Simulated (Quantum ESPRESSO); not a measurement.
# FeB: non-collinear starts, part 2 of 2

Wanted: energies and final angles of several spin textures of FeB

Quantum ESPRESSO 7.5; PBE; plane waves with unnamed-code NC SR PBE potentials, no spin-orbit coupling.

So far, absolute magnetization (μB): step 2 (start 1: collinear parallel) 3.46; step 3 (start 2: two sublattices 120 degrees apart) 3.44.

**4. Start 3: collinear alternating**

pw.in

```
&CONTROL
  calculation = 'scf'
  prefix = 'pwscf'
  outdir = './tmp'
  pseudo_dir = './pseudo'
  disk_io = 'nowf'
/
&SYSTEM
  ibrav = 0
  celldm(1) = 8
  nat = 4
  ntyp = 3
  ecutwfc = 76
  nbnd = 54
  occupations = 'smearing'
  smearing = 'mp'
  degauss = 0.01469973
  noncolin = .true.
  starting_magnetization(1) = 0.175
  angle1(1) = 0
  angle2(1) = 0
  starting_magnetization(2) = 0.175
  angle1(2) = 180
  angle2(2) = 0
  starting_magnetization(3) = 0
/
&ELECTRONS
  conv_thr = 4d-08
  electron_maxstep = 150
  mixing_beta = 0.3
/
ATOMIC_SPECIES
Fe1    55.8450 Fe.upf
Fe2    55.8450 Fe.upf
B      10.8100 B.upf
CELL_PARAMETERS alat
   0.3430918768973   -0.8957054489198    0.0000000000000
   0.3430918768973    0.8957054489198    0.0000000000000
   0.0000000000000    0.0000000000000    0.6899321625680
ATOMIC_POSITIONS crystal
Fe1     0.8542301400    0.1457698600    0.7500000000
Fe2     0.1457698600    0.8542301400    0.2500000000
B       0.5666097400    0.4333902600    0.7500000000
B       0.4333902600    0.5666097400    0.2500000000
K_POINTS automatic
6 6 6 0 0 0
```

Started as:

```sh
OMP_NUM_THREADS=1 mpirun -n 4 pw.x -nk 4 -in pw.in > pw.out
```

The program printed:

```text
     [... lines left out ...]
Program PWSCF v.7.5 starts
     [... lines left out ...]
     number of atoms/cell      =            4
     [... lines left out ...]
     number of electrons       =        38.00
     number of Kohn-Sham states=           54
     kinetic-energy cutoff     =      76.0000  Ry
     charge density cutoff     =     304.0000  Ry
     scf convergence threshold =      4.0E-08
     [... lines left out ...]
     Noncollinear calculation without spin-orbit
     [... lines left out ...]
      4 Sym. Ops. (no inversion) found ( 2 have fractional translation)
     [... lines left out ...]
     number of k points=    84  Methfessel-Paxton smearing, width (Ry)=  0.0147
     [... lines left out ...]
     iteration # 13     ecut=    76.00 Ry     beta= 0.30
     [... lines left out ...]
     atom number    1 relative position :    0.3431  -0.6346   0.5174
     [... lines left out ...]
     magnetization :         -0.000000    0.000000    1.182310
     [... lines left out ...]
     atom number    2 relative position :    0.3431   0.6346   0.1725
     [... lines left out ...]
     magnetization :          0.000000    0.000000   -1.182193
     [... lines left out ...]
     atom number    3 relative position :    0.3431  -0.1193   0.5174
     [... lines left out ...]
     magnetization :          0.000000   -0.000000    0.001563
     [... lines left out ...]
     atom number    4 relative position :    0.3431   0.1193   0.1725
     [... lines left out ...]
     magnetization :         -0.000000    0.000000   -0.001569
     [... lines left out ...]
     the Fermi energy is    18.1626 ev
!    total energy              =    -532.19966466 Ry
     estimated scf accuracy    <       0.00000003 Ry
     smearing contrib. (-TS)   =      -0.00032619 Ry
     [... lines left out ...]
     total magnetization       =    -0.00    -0.00     0.00 Bohr mag/cell
     absolute magnetization    =     2.60 Bohr mag/cell
     convergence has been achieved in  13 iterations
```

Wall time 2.3 min (4 MPI ranks of Arm Neoverse V1, shared host); peak memory 0.69 GiB; 9.3 min of CPU time.

Spin moment in the atom's sphere by atom:

```
atom  x (μB)  y (μB)  z (μB)  size
 Fe1    0.00    0.00    1.18  1.18
 Fe2    0.00    0.00   -1.18  1.18
  B3    0.00    0.00    0.00  0.00
  B4    0.00    0.00    0.00  0.00
```

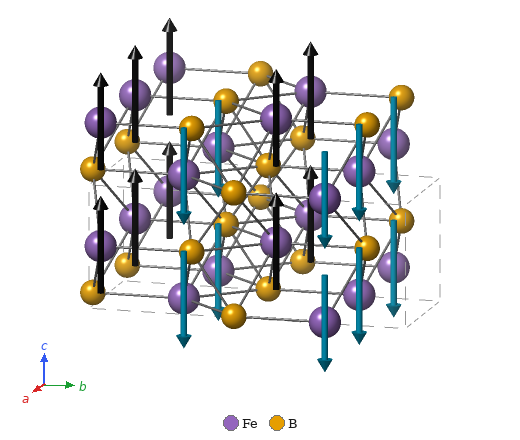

Spin moment in the atom's sphere as arrows, the longest 1.18 μB. The two directions have two colours. 2×1×2 conventional cells are drawn. Some periodic images of atoms are drawn too.

Numbers from this step:

```
smearing term TS       : 0.004438 eV
magnetization          : 0, 0, 0 μB
absolute magnetization : 2.596 μB
final state            : antiferromagnetic
```

**5. Start 4: random 2**

pw.in, as its differences from that of step 4:

```diff
@@ -18,9 +18,10 @@
   noncolin = .true.
-  starting_magnetization(1) = 0.175
-  angle1(1) = 0
-  angle2(1) = 0
+  starting_magnetization(1) = 0.1749
+  angle1(1) = 22.119
+  angle2(1) = 105.883
   starting_magnetization(2) = 0.175
-  angle1(2) = 180
-  angle2(2) = 0
+  angle1(2) = 145.984
+  angle2(2) = -125.764
   starting_magnetization(3) = 0
+  nosym = .true.
 /
```

The program printed:

```text
     [... lines left out ...]
Program PWSCF v.7.5 starts
     [... lines left out ...]
     number of atoms/cell      =            4
     [... lines left out ...]
     number of electrons       =        38.00
     number of Kohn-Sham states=           54
     kinetic-energy cutoff     =      76.0000  Ry
     charge density cutoff     =     304.0000  Ry
     scf convergence threshold =      4.0E-08
     [... lines left out ...]
     Noncollinear calculation without spin-orbit
     [... lines left out ...]
     No symmetry found
     [... lines left out ...]
     number of k points=   216  Methfessel-Paxton smearing, width (Ry)=  0.0147
     [... lines left out ...]
     iteration # 38     ecut=    76.00 Ry     beta= 0.30
     [... lines left out ...]
     atom number    1 relative position :    0.3431  -0.6346   0.5174
     [... lines left out ...]
     magnetization :          0.138399    0.495024    1.062754
     [... lines left out ...]
     atom number    2 relative position :    0.3431   0.6346   0.1725
     [... lines left out ...]
     magnetization :         -0.137328   -0.494531   -1.062518
     [... lines left out ...]
     atom number    3 relative position :    0.3431  -0.1193   0.5174
     [... lines left out ...]
     magnetization :          0.000259    0.000587    0.001088
     [... lines left out ...]
     atom number    4 relative position :    0.3431   0.1193   0.1725
     [... lines left out ...]
     magnetization :         -0.000029   -0.000528   -0.001188
     [... lines left out ...]
     the Fermi energy is    18.1624 ev
!    total energy              =    -532.19959790 Ry
     estimated scf accuracy    <       0.00000002 Ry
     smearing contrib. (-TS)   =      -0.00032409 Ry
     [... lines left out ...]
     total magnetization       =     0.00     0.00     0.00 Bohr mag/cell
     absolute magnetization    =     2.59 Bohr mag/cell
     convergence has been achieved in  38 iterations
```

Run time: 18 min. Hardware: 4 MPI ranks; peak memory 1.2 GiB; 74 min of CPU time.

Spin moment in the atom's sphere by atom:

| atom | x (μB) | y (μB) | z (μB) | size |
| --- | --- | --- | --- | --- |
| Fe1 | 0.14 | 0.49 | 1.06 | 1.18 |
| Fe2 | -0.14 | -0.49 | -1.06 | 1.18 |
| B3 | 0.00 | 0.00 | 0.00 | 0.00 |
| B4 | 0.00 | 0.00 | 0.00 | 0.00 |

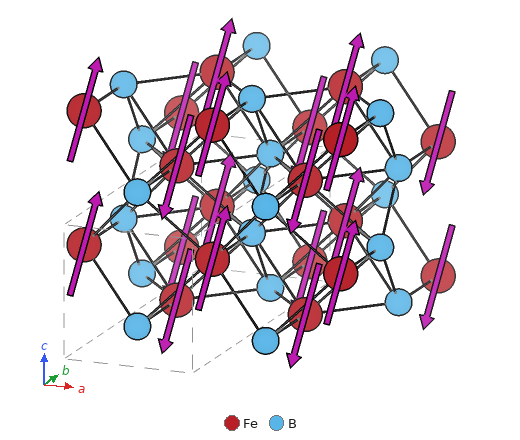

Spin moment in the atom's sphere as arrows, the longest 1.18 μB. 2×1×2 conventional cells are drawn. Some periodic images of atoms are drawn too.

Numbers from this step:

- smearing term TS: 0.004409 eV
- magnetization: 0.001, 0, 0 μB
- absolute magnetization: 2.589 μB
- final state: antiferromagnetic

**6. The textures together**

Textures, by row:

```csv
start,final state,energy over the lowest (meV a seeded atom),smallest moment (μB),largest moment (μB),net moment (μB a cell),angles to the first moment (degrees)
collinear parallel,ferromagnetic,0,1.578,1.578,3.134,0
two sublattices 120 degrees apart,ferromagnetic,1.198,1.573,1.573,3.131,0
collinear alternating,antiferromagnetic,69.48,1.182,1.182,0,180
random 2,antiferromagnetic,69.93,1.18,1.181,0.001203,180
```

**7. What came out**

```
lowest start    : collinear parallel
its final state : ferromagnetic
its moments     : 1.58 μB
its net moment  : 3.13 μB a cell
```

No finished start ends non-collinear. The mesh is coarse, so differences of some ten meV can be noise where moments are itinerant. Without spin–orbit coupling only the angles between moments matter. The cell holds only so many moments, so longer spirals cannot form in it. This program evaluates a GGA otherwise when all starting moments share an axis than when they do not, so collinear and canted runs are not quite comparable. The smearing is not Fermi–Dirac, so its width is no temperature. The cutoff lies under the 90 Ry that these files are usually run at.

[Logs and program files are shortened in this print: banners, set-up blocks, solver, clock and traceback lines can be left out without a mark of their own.]

[Logs are printed without paths, hosts, clocks, repeated set-up lines and the standing remarks that a program may print on its own settings, such as how far it seeks lower states.]

[Hosts, paths, dates, database ids (printed as entryN), source tags and the programs' standing remarks are cut or masked in the printed files.]

[Where a cell is said to come from a database of computed structures, the database is the Materials Project.]
